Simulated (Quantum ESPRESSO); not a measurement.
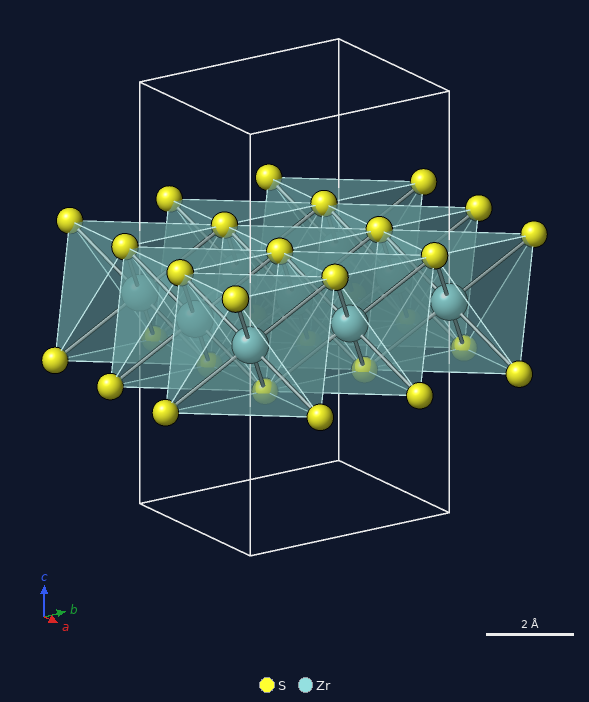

**Figure 1.** The structure as given in the input (polyhedral view of the cell of the calculation, with the vacuum cut short, seen slightly off an axis; polyhedra are completed across the faces of the cell).

# Workfunction calculation of ZrS$_{2}$ (part 1 of 2)

The run: workfunction calculation of ZrS$_{2}$ (slab, 12 atoms in the cell). Method and program: Kohn-Sham DFT of a periodic cell, PBE, GBRV 1.5 PBE, no spin polarisation (Quantum ESPRESSO 7.5).

The structure derives from an entry of the Crystallography Open Database.

## Input
```
&CONTROL
  calculation = 'scf'
  prefix = 'pwscf'
  outdir = './tmp'
  pseudo_dir = './pseudo'
  tprnfor = .true.
  disk_io = 'low'
  tefield = .true.
  dipfield = .true.
/
&SYSTEM
  ibrav = 0
  nat = 12
  ntyp = 2
  ecutwfc = 40
  ecutrho = 200
  nbnd = 62
  occupations = 'smearing'
  smearing = 'gaussian'
  degauss = 0.01469973
  edir = 3
  emaxpos = 0.9283
  eopreg = 0.0478
  eamp = 0
/
&ELECTRONS
  conv_thr = 1.2d-08
  electron_maxstep = 150
  mixing_beta = 0.3
  mixing_mode = 'local-TF'
  tqr = .true.
/
ATOMIC_SPECIES
S     32.0600 s_pbe_v1.4.uspp.F.UPF
Zr    91.2240 zr_pbe_v1.uspp.F.UPF
CELL_PARAMETERS angstrom
   7.2599980811    0.0000000000    0.0000000000
  -3.6299990407    6.2873427697    0.0000000000
   0.0000000000    0.0000000000   20.9156400000
ATOMIC_POSITIONS crystal
S      0.3333333600    0.1666665900    0.3824888900
S      0.3333333500    0.6666666900    0.3824888900
S      0.8333333600    0.1666665900    0.3824888900
S      0.8333333400    0.6666666900    0.3824888900
Zr     0.0000000000    0.0000000000    0.4521888900
Zr    -0.0000001000    0.4999999400    0.4521888900
Zr     0.4999999900    0.0000000000    0.4521888900
Zr     0.5000000400    0.4999999400    0.4521888900
S      0.1666666700    0.3333333500    0.5218888800
S      0.1666665800    0.8333332800    0.5218888800
S      0.6666666700    0.3333333500    0.5218888800
S      0.6666667100    0.8333332800    0.5218888800
K_POINTS automatic
2 2 1 0 0 0
```

## File pp_density.in
```
&INPUTPP
  prefix = 'pwscf'
  outdir = './tmp'
  filplot = 'density.dat'
  plot_num = 0
/
&PLOT
  nfile = 1
  filepp(1) = 'density.dat'
  iflag = 3
  output_format = 6
  fileout = 'density.cube'
/
```

## File pp_potential.in
```
&INPUTPP
  prefix = 'pwscf'
  outdir = './tmp'
  filplot = 'potential.dat'
  plot_num = 11
/
&PLOT
  nfile = 1
  filepp(1) = 'potential.dat'
  iflag = 3
  output_format = 6
  fileout = 'potential.cube'
/
```

Hardware: 4 threads of Arm Neoverse V2, 24 GiB of memory available, shared host.

Launched with:
```bash
OMP_NUM_THREADS=1 mpirun -n 4 pw.x -in pw.in > pw.out
OMP_NUM_THREADS=1 mpirun -n 1 pp.x -in pp_density.in > pp_density.out
OMP_NUM_THREADS=1 mpirun -n 1 pp.x -in pp_potential.in > pp_potential.out
```

## Output
```
This program is part of the open-source Quantum ESPRESSO suite
     for quantum simulation of materials; please cite
         "P. Giannozzi et al., J. Phys.:Condens. Matter 21 395502 (2009);
         "P. Giannozzi et al., J. Phys.:Condens. Matter 29 465901 (2017);
         "P. Giannozzi et al., J. Chem. Phys. 152 154105 (2020);
          URL
     in publications or presentations arising from this work. More details at

     Presently no symmetry can be used with electric field

     Found identity + ( -0.0000 -0.5000  0.0000) symmetry
     This is a supercell, fractional translations are disabled

     Subspace diagonalization in iterative solution of the eigenvalue problem:
     a serial algorithm will be used

     --------------------
     sticks:   dense  smooth     PW     G-vecs:    dense   smooth      PW
     Min         646     518    148                76924    55056    8480
     Max         647     520    150                76933    55062    8488
     Sum        2587    2077    595               307719   220239   33931

     Using Slab Decomposition

     bravais-lattice index     =            0
     lattice parameter (alat)  =      13.7194  a.u.
     unit-cell volume          =    6442.7518 (a.u.)^3
     number of atoms/cell      =           12
     number of atomic types    =            2
     number of electrons       =        96.00
     number of Kohn-Sham states=           62
     kinetic-energy cutoff     =      40.0000  Ry
     charge density cutoff     =     200.0000  Ry
     scf convergence threshold =      1.2E-08
     mixing beta               =       0.3000
     number of iterations used =            8  local-TF  mixing
     Exchange-correlation= SLA  PW   PBE  PBE
                           (   1   4   3   4   0   0   0)

     celldm(1)=  13.719408  celldm(2)=   0.000000  celldm(3)=   0.000000
     celldm(4)=   0.000000  celldm(5)=   0.000000  celldm(6)=   0.000000

     crystal axes: (cart. coord. in units of alat)
               a(1) = (   1.000000   0.000000   0.000000 )
               a(2) = (  -0.500000   0.866025   0.000000 )
               a(3) = (   0.000000   0.000000   2.880943 )

     reciprocal axes: (cart. coord. in units 2 pi/alat)
               b(1) = (  1.000000  0.577350 -0.000000 )
               b(2) = (  0.000000  1.154701  0.000000 )
               b(3) = (  0.000000 -0.000000  0.347109 )

     PseudoPot. # 1 for S  read from file:
     s_pbe_v1.4.uspp.F.UPF
     Pseudo is Ultrasoft + core correction, Zval =  6.0
     Generated by new atomic code, or converted to UPF format
     Using radial grid of  907 points,  6 beta functions with:
                l(1) =   0
                l(2) =   0
                l(3) =   1
                l(4) =   1
                l(5) =   2
                l(6) =   2
     Q(r) pseudized with  8 coefficients,  rinner =    1.300   1.300   1.300
                                                       1.300   1.300

     PseudoPot. # 2 for Zr read from file:
     zr_pbe_v1.uspp.F.UPF
     Pseudo is Ultrasoft + core correction, Zval = 12.0
     Generated by new atomic code, or converted to UPF format
     Using radial grid of  887 points,  6 beta functions with:
                l(1) =   0
                l(2) =   0
                l(3) =   1
                l(4) =   1
                l(5) =   2
                l(6) =   2
     Q(r) pseudized with  6 coefficients,  rinner =    1.200   1.200   1.200
                                                       1.200   1.200

     atomic species   valence    mass     pseudopotential
     S                 6.00    32.06000     S ( 1.00)
     Zr               12.00    91.22400     Zr( 1.00)

     No symmetry found

   Cartesian axes

     site n.     atom                  positions (alat units)
         1        S      tau(   1) = (   0.2500001   0.1443375   1.1019287  )
         2        S      tau(   2) = (   0.0000000   0.5773503   1.1019287  )
         3        S      tau(   3) = (   0.7500001   0.1443375   1.1019287  )
         4        S      tau(   4) = (   0.5000000   0.5773503   1.1019287  )
         5        Zr     tau(   5) = (   0.0000000   0.0000000   1.3027304  )
         6        Zr     tau(   6) = (  -0.2500001   0.4330126   1.3027304  )
         7        Zr     tau(   7) = (   0.5000000   0.0000000   1.3027304  )
         8        Zr     tau(   8) = (   0.2500001   0.4330126   1.3027304  )
         9        S      tau(   9) = (  -0.0000000   0.2886751   1.5035321  )
        10        S      tau(  10) = (  -0.2500001   0.7216878   1.5035321  )
        11        S      tau(  11) = (   0.5000000   0.2886751   1.5035321  )
        12        S      tau(  12) = (   0.2500001   0.7216878   1.5035321  )

     number of k points=     4  Gaussian smearing, width (Ry)=  0.0147
                       cart. coord. in units 2pi/alat
        k(    1) = (   0.0000000   0.0000000   0.0000000), wk =   0.5000000
        k(    2) = (   0.0000000  -0.5773503   0.0000000), wk =   0.5000000
        k(    3) = (  -0.5000000  -0.2886751   0.0000000), wk =   0.5000000
        k(    4) = (  -0.5000000  -0.8660254   0.0000000), wk =   0.5000000

     Dense  grid:   307719 G-vectors     FFT dimensions: (  64,  64, 180)

     Smooth grid:   220239 G-vectors     FFT dimensions: (  60,  60, 160)
     Real space treatment of Q(r)

     Initializing real-space augmentation for DENSE grid
     Message from routine real_space_q:
     integrated real space q too different from target q
     Largest difference:   0.000314 for atom type # 1

     Initial potential from superposition of free atoms

     starting charge      95.9911, renormalised to      96.0000

     negative rho (up, down):  2.346E-01 0.000E+00

     Adding external electric field

     Computed dipole along edir(3) :
        Dipole                0.0000 Ry au,          0.0000 Debye
        Dipole field          0.0000 Ry au,

        Potential amp.       -0.0000 Ry
        Total length         37.6355 bohr

     Starting wfcs are   84 randomized atomic wfcs

     Self-consistent Calculation

     iteration #  1     ecut=    40.00 Ry     beta= 0.30
     Davidson diagonalization with overlap
     ethr =  1.00E-02,  avg # of iterations =  2.8

     Threshold (ethr) on eigenvalues was too large:
     Diagonalizing with lowered threshold

     Davidson diagonalization with overlap
     ethr =  8.34E-04,  avg # of iterations =  1.8

     negative rho (up, down):  2.347E-01 0.000E+00

     Adding external electric field

     Computed dipole along edir(3) :
        Dipole               -0.0004 Ry au,         -0.0011 Debye
        Dipole field         -0.0000 Ry au,

        Potential amp.        0.0001 Ry
        Total length         37.6355 bohr

     total energy              =    -590.85636115 Ry
     estimated scf accuracy    <       0.81925264 Ry

     iteration #  2     ecut=    40.00 Ry     beta= 0.30
     Davidson diagonalization with overlap
     ethr =  8.53E-04,  avg # of iterations =  1.0

     negative rho (up, down):  2.399E-01 0.000E+00

     Adding external electric field

     Computed dipole along edir(3) :
        Dipole               -0.0014 Ry au,         -0.0036 Debye
        Dipole field         -0.0000 Ry au,

        Potential amp.        0.0002 Ry
        Total length         37.6355 bohr

     total energy              =    -590.65736264 Ry
     estimated scf accuracy    <       0.46718627 Ry

     iteration #  3     ecut=    40.00 Ry     beta= 0.30
     Davidson diagonalization with overlap
     ethr =  4.87E-04,  avg # of iterations =  3.8

     negative rho (up, down):  2.421E-01 0.000E+00

     Adding external electric field

     Computed dipole along edir(3) :
        Dipole               -0.0007 Ry au,         -0.0018 Debye
        Dipole field         -0.0000 Ry au,

        Potential amp.        0.0001 Ry
        Total length         37.6355 bohr

     total energy              =    -590.75013213 Ry
     estimated scf accuracy    <       0.05944951 Ry

     iteration #  4     ecut=    40.00 Ry     beta= 0.30
     Davidson diagonalization with overlap
     ethr =  6.19E-05,  avg # of iterations =  2.8

     negative rho (up, down):  2.492E-01 0.000E+00

     Adding external electric field

     Computed dipole along edir(3) :
        Dipole               -0.0000 Ry au,         -0.0001 Debye
        Dipole field         -0.0000 Ry au,

        Potential amp.        0.0000 Ry
        Total length         37.6355 bohr

     total energy              =    -590.74331648 Ry
     estimated scf accuracy    <       0.04440915 Ry

     iteration #  5     ecut=    40.00 Ry     beta= 0.30
     Davidson diagonalization with overlap
     ethr =  4.63E-05,  avg # of iterations =  2.0

     negative rho (up, down):  2.459E-01 0.000E+00

     Adding external electric field

     Computed dipole along edir(3) :
        Dipole               -0.0003 Ry au,         -0.0009 Debye
        Dipole field         -0.0000 Ry au,

        Potential amp.        0.0001 Ry
        Total length         37.6355 bohr

     total energy              =    -590.74566873 Ry
     estimated scf accuracy    <       0.01331420 Ry

     iteration #  6     ecut=    40.00 Ry     beta= 0.30
     Davidson diagonalization with overlap
     ethr =  1.39E-05,  avg # of iterations =  3.0

     negative rho (up, down):  2.440E-01 0.000E+00

     Adding external electric field

     Computed dipole along edir(3) :
        Dipole                0.0012 Ry au,          0.0029 Debye
        Dipole field          0.0000 Ry au,

        Potential amp.       -0.0002 Ry
        Total length         37.6355 bohr

     total energy              =    -590.74801307 Ry
     estimated scf accuracy    <       0.00897840 Ry

     iteration #  7     ecut=    40.00 Ry     beta= 0.30
     Davidson diagonalization with overlap
     ethr =  9.35E-06,  avg # of iterations =  2.0

     negative rho (up, down):  2.443E-01 0.000E+00

     Adding external electric field

     Computed dipole along edir(3) :
        Dipole                0.0011 Ry au,          0.0027 Debye
        Dipole field          0.0000 Ry au,

        Potential amp.       -0.0002 Ry
        Total length         37.6355 bohr

     total energy              =    -590.74732620 Ry
     estimated scf accuracy    <       0.01126415 Ry

     iteration #  8     ecut=    40.00 Ry     beta= 0.30
     Davidson diagonalization with overlap
     ethr =  9.35E-06,  avg # of iterations =  1.8

     negative rho (up, down):  2.554E-01 0.000E+00

     Adding external electric field

     Computed dipole along edir(3) :
        Dipole                0.0005 Ry au,          0.0013 Debye
        Dipole field          0.0000 Ry au,

        Potential amp.       -0.0001 Ry
        Total length         37.6355 bohr

     total energy              =    -590.74590092 Ry
     estimated scf accuracy    <       0.00558764 Ry

     iteration #  9     ecut=    40.00 Ry     beta= 0.30
     Davidson diagonalization with overlap
     ethr =  5.82E-06,  avg # of iterations =  2.0

     negative rho (up, down):  2.530E-01 0.000E+00

     Adding external electric field

     Computed dipole along edir(3) :
        Dipole                0.0004 Ry au,          0.0009 Debye
        Dipole field          0.0000 Ry au,

        Potential amp.       -0.0001 Ry
        Total length         37.6355 bohr

     total energy              =    -590.74732362 Ry
     estimated scf accuracy    <       0.00149659 Ry

     iteration # 10     ecut=    40.00 Ry     beta= 0.30
     Davidson diagonalization with overlap
     ethr =  1.56E-06,  avg # of iterations =  5.2

     negative rho (up, down):  2.527E-01 0.000E+00

     Adding external electric field

     Computed dipole along edir(3) :
        Dipole               -0.0001 Ry au,         -0.0003 Debye
        Dipole field         -0.0000 Ry au,

        Potential amp.        0.0000 Ry
        Total length         37.6355 bohr

     total energy              =    -590.74760126 Ry
     estimated scf accuracy    <       0.00560943 Ry

     iteration # 11     ecut=    40.00 Ry     beta= 0.30
     Davidson diagonalization with overlap
     ethr =  1.56E-06,  avg # of iterations =  2.0

     negative rho (up, down):  2.537E-01 0.000E+00

     Adding external electric field

     Computed dipole along edir(3) :
        Dipole               -0.0001 Ry au,         -0.0003 Debye
        Dipole field         -0.0000 Ry au,

        Potential amp.        0.0000 Ry
        Total length         37.6355 bohr

     total energy              =    -590.74632840 Ry
     estimated scf accuracy    <       0.00374833 Ry

     iteration # 12     ecut=    40.00 Ry     beta= 0.30
     Davidson diagonalization with overlap
     ethr =  1.56E-06,  avg # of iterations =  3.0

     negative rho (up, down):  2.499E-01 0.000E+00

     Adding external electric field
```

Run time: the Quantum ESPRESSO run behind this took 91 s on 4 MPI ranks of Arm Neoverse V2. The machine was shared with other jobs, which can slow a run.
